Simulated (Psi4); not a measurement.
**A workflow on SO2 (sulfur dioxide)**

Aim: a structure relaxation (r2SCAN/cc-pVDZ), then the harmonic vibrations of SO2 (sulfur dioxide). Input form: an ASE script.

The calculation is run with Psi4 1.11.

**What was measured.**

NIST CCCBDB quotes, for the gas: dipole moment 1.63 D.

How close the calculation comes is told below.

**1. The molecule**

The species is SO2 (3 atoms), meant as a singlet with charge 0. SMILES: `O=S=O`. All atoms were displaced at random from a relaxed shape. The run starts from this shape.

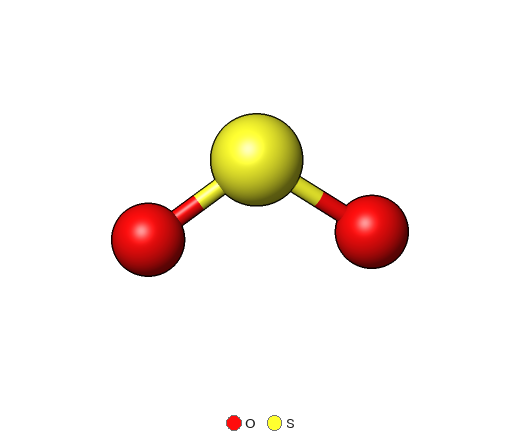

Viewed from a chosen angle; oxygen red, sulfur yellow.

**2. A structure relaxation at r2SCAN/cc-pVDZ (density fitting) (run 1)**

o2s.sdf reads:

```

     RDKit          3D

  3  2  0  0  0  0  0  0  0  0999 V2000
   -0.9357    0.6768   -0.4284 O   0  0  0  0  0  0  0  0  0  0  0  0
    0.3000    0.4525    0.2330 S   0  0  0  0  0  0  0  0  0  0  0  0
    0.6711   -0.9689    0.2166 O   0  0  0  0  0  0  0  0  0  0  0  0
  2  1  2  0
  3  2  1  0
M  CHG  2   2   1   3  -1
M  END
$$$$
```

o2s_ase.py reads:

```python
import numpy as np
from ase.calculators.psi4 import Psi4
from ase.io import read
from ase.optimize import LBFGS

a = read('o2s.sdf')
calc = Psi4(atoms=a, method='r2scan', basis='cc-pVDZ', memory='1600MB', num_threads=1, charge=0, multiplicity=1, label='o2s')
a.calc = calc

opt = LBFGS(a)
done = opt.run(fmax=0.05, steps=60)
print('converged:', done)
for s, p in zip(a.symbols, a.positions):
    print(f'{s:2s} {p[0]:12.6f} {p[1]:12.6f} {p[2]:12.6f}')
```

The run is started by

```bash
$ python o2s_ase.py
```

o2s.dat:

```text
[...]
  Running in c1 symmetry.
[...]
  Nuclear repulsion =  104.706328188600480
[...]
  Multiplicity = 1
[...]
  Nalpha       = 16
  Nbeta        = 16
[...]
    Number of basis functions: 46
[...]
   @DF-RKS iter   1:  -548.24742832732773    1.30050e-01   1.74410e-02 DIIS/ADIIS
[...]
   @DF-RKS iter  10:  -548.50220310941859   -4.06999e-11   3.98348e-09 DIIS
[...]
    Orbital Energies [Eh]
    ---------------------
    Doubly Occupied:
       1A    -88.739966     2A    -19.020096     3A    -19.020078
       4A     -8.025184     5A     -5.971064     6A     -5.969996
       7A     -5.964877     8A     -1.088781     9A     -1.001183
      10A     -0.608653    11A     -0.452201    12A     -0.448717
      13A     -0.444612    14A     -0.332049    15A     -0.309159
      16A     -0.288568
[...]
  @DF-RKS Final Energy:  -548.50220310941859
   => Energetics <=
    Nuclear Repulsion Energy =            104.7063281886004802
    One-Electron Energy =                -963.7255994646868658
    Two-Electron Energy =                 353.2668944370119561
    DFT Exchange-Correlation Energy =     -42.7498262703441654
    Empirical Dispersion Energy =           0.0000000000000000
    VV10 Nonlocal Energy =                  0.0000000000000000
    Total Energy =                       -548.5022031094185877
[...]
 Multipole Moments:
 ------------------------------------------------------------------------------------
     Multipole            Electronic (a.u.)      Nuclear  (a.u.)        Total (a.u.)
 ------------------------------------------------------------------------------------
 L = 1.  Multiply by 2.5417464519 to convert [e a0] to [Debye]
 Dipole X            :          0.3854141            0.0035623            0.3889764
 Dipole Y            :          0.4970970            0.0045965            0.5016935
 Dipole Z            :          0.2963418            0.0027394            0.2990812
 Magnitude           :                                                    0.7017468
[...]
  -Total Gradient:
     Atom            X                  Y                   Z
    ------   -----------------  -----------------  -----------------
       1        0.000434772508     0.000390977326     0.000307331008
       2        0.000365174080     0.000311657324     0.000255476234
       3        0.000252146240     0.000655528274     0.000246329312
[...]
```

On the terminal:

```text
Step     Time          Energy          fmax
LBFGS:    0 hh:mm:ss   -14925.287271        4.675608
LBFGS:    1 hh:mm:ss   -14925.369143        3.434355
LBFGS:    2 hh:mm:ss   -14925.464299        1.419046
LBFGS:    3 hh:mm:ss   -14925.488689        0.920035
LBFGS:    4 hh:mm:ss   -14925.501084        0.444240
LBFGS:    5 hh:mm:ss   -14925.505184        0.038273
converged: True
O     -0.988133     0.739472    -0.448023
S      0.293680     0.416780     0.223763
O      0.726757    -1.001042     0.242890
```

Wall time 18 s (1 thread of Intel Xeon 6975P-C (Granite Rapids), shared host); peak memory 0.54 GiB.

Step by step:

```
step  energy from the first frame kept (eV)  largest force (eV/Å)
   0                                 0.0000                4.6756
   1                                -0.0819                3.4344
   2                                -0.1770                1.4190
   3                                -0.2014                0.9200
   4                                -0.2138                0.4442
   5                                -0.2179                0.0383
```

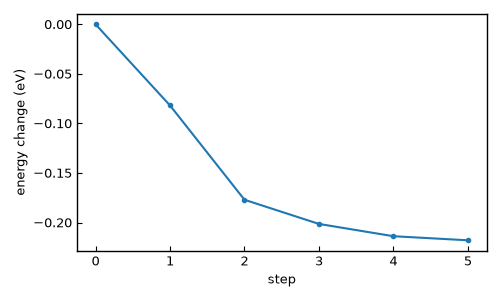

Energy along the run.

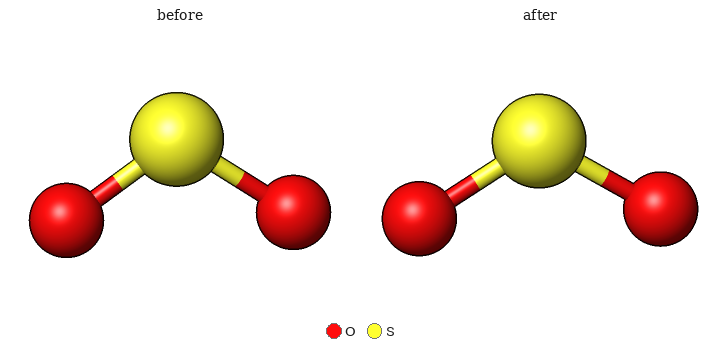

Before and after, at one scale.

After the run. Bond lengths: O1–S2 1.483 Å, S2–O3 1.483 Å. Angles: O1–S2–O3 117.8°.

**3. Vibrational wavenumbers at r2SCAN/cc-pVDZ (density fitting) (run 2)**

o2s_ase.py reads:

```python
import numpy as np
from ase.calculators.psi4 import Psi4
from ase import Atoms
from ase.vibrations import Vibrations

atoms = Atoms(['O', 'S', 'O'], positions=[
    [-0.985780, 0.749693, -0.445073],
    [0.296033, 0.427001, 0.226713],
    [0.729110, -0.990822, 0.245840],
])
calc = Psi4(atoms=atoms, method='r2scan', basis='cc-pVDZ', memory='1600MB', num_threads=1, charge=0, multiplicity=1, label='o2s')
atoms.calc = calc

vib = Vibrations(atoms, delta=0.01)
vib.run()
vib.summary()
```

The run is started by

```bash
$ python o2s_ase.py
```

o2s.dat:

```text
[...]
  Running in c1 symmetry.
[...]
  Nuclear repulsion =  104.686930599995435
[...]
  Multiplicity = 1
[...]
  Nalpha       = 16
  Nbeta        = 16
[...]
    Number of basis functions: 46
[...]
   @DF-RKS iter   1:  -548.24778061228062    1.29397e-01   1.74310e-02 ADIIS/DIIS
[...]
   @DF-RKS iter  10:  -548.50219962575329   -4.09273e-11   3.96747e-09 DIIS
[...]
    Orbital Energies [Eh]
    ---------------------
    Doubly Occupied:
       1A    -88.739976     2A    -19.020251     3A    -19.020238
       4A     -8.025167     5A     -5.971052     6A     -5.969978
       7A     -5.964857     8A     -1.088720     9A     -1.001377
      10A     -0.608631    11A     -0.452186    12A     -0.448825
      13A     -0.444606    14A     -0.332217    15A     -0.309473
      16A     -0.288392
[...]
  @DF-RKS Final Energy:  -548.50219962575329
   => Energetics <=
    Nuclear Repulsion Energy =            104.6869305999954349
    One-Electron Energy =                -963.6854366261111409
    Two-Electron Energy =                 353.2458789610845997
    DFT Exchange-Correlation Energy =     -42.7495725607222141
    Empirical Dispersion Energy =           0.0000000000000000
    VV10 Nonlocal Energy =                  0.0000000000000000
    Total Energy =                       -548.5021996257532919
[...]
 Multipole Moments:
 ------------------------------------------------------------------------------------
     Multipole            Electronic (a.u.)      Nuclear  (a.u.)        Total (a.u.)
 ------------------------------------------------------------------------------------
 L = 1.  Multiply by 2.5417464519 to convert [e a0] to [Debye]
 Dipole X            :          0.3842248            0.0035623            0.3877872
 Dipole Y            :          0.4958647            0.0045965            0.5004612
 Dipole Z            :          0.2909478            0.0026974            0.2936452
 Magnitude           :                                                    0.6979024
[...]
  -Total Gradient:
     Atom            X                  Y                   Z
    ------   -----------------  -----------------  -----------------
       1        0.000441538478     0.000842285890     0.000375533249
       2       -0.000071504479    -0.000017535812    -0.000042846727
       3        0.000694455533     0.000548481283     0.000473296496
[...]
```

Standard output:

```text
---------------------
  #    meV     cm^-1
---------------------
  0    3.7i     29.5i
  1    2.2i     17.5i
  2    1.5i     12.2i
  3    0.5i      4.4i
  4    1.2       9.8
  5    2.3      18.3
  6   61.1     492.5
  7  137.1    1105.6
  8  158.2    1275.8
---------------------
Zero-point energy: 0.180 eV
```

It took 53 s on 1 thread of Intel Xeon 6975P-C (Granite Rapids), shared host; peak memory 0.69 GiB.

**4. Results**

| quantity | value |
| --- | --- |
| run 1, r2SCAN/cc-pVDZ: total energy at the end | -548.50220 Eh |
| run 1, r2SCAN/cc-pVDZ: dipole moment | 1.78 D |
| run 1, r2SCAN/cc-pVDZ: HOMO energy | -7.85 eV |
| run 1, r2SCAN/cc-pVDZ: LUMO energy | -4.39 eV |
| run 1, r2SCAN/cc-pVDZ: HOMO–LUMO gap | 3.46 eV |

In words: The optimisation (run 1, r2SCAN/cc-pVDZ) took 5 steps and changed the energy by -0.218 eV. The measured dipole moment is 1.63 D (NIST CCCBDB); the computed value is 0.15 D (9 %) too high.
